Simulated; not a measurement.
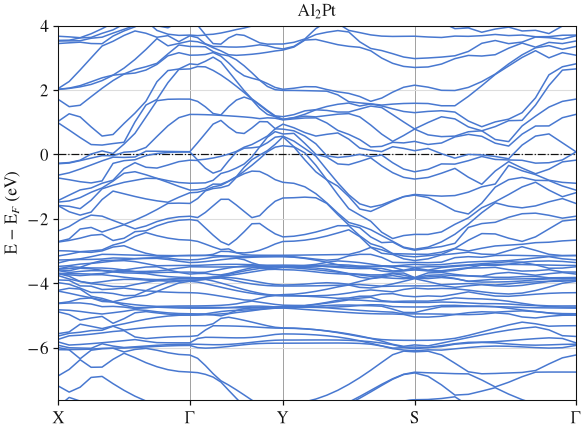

Band structure. Energies are counted from the Fermi level.

System: a (110) slab cut from Al2Pt (Fm-3m), ended by Al₂Pt planes, 15 atoms in the cell.

Computed with an electronic-structure code: DFT PBE, scalar-relativistic, plane waves, PAW, no spin polarisation, 8×6×1 k mesh, Gaussian smearing of 0.1 eV.

Question: Does this material conduct, going by its bands?

Answer: A metal: 8 bands cross the Fermi level along this path.

Question: On which lines of the path do bands cross the Fermi level?

Answer: Bands cross the Fermi level on every line of the path.

Spin-orbit coupling is left out, which matters for Pt.

Time and hardware: the PBE single point behind this (15 atoms in its input) needed 3.1 min of wall time on 4 threads of Arm Neoverse V2, with a peak memory of 2.7 GiB. The host was shared, and the program was a development build.
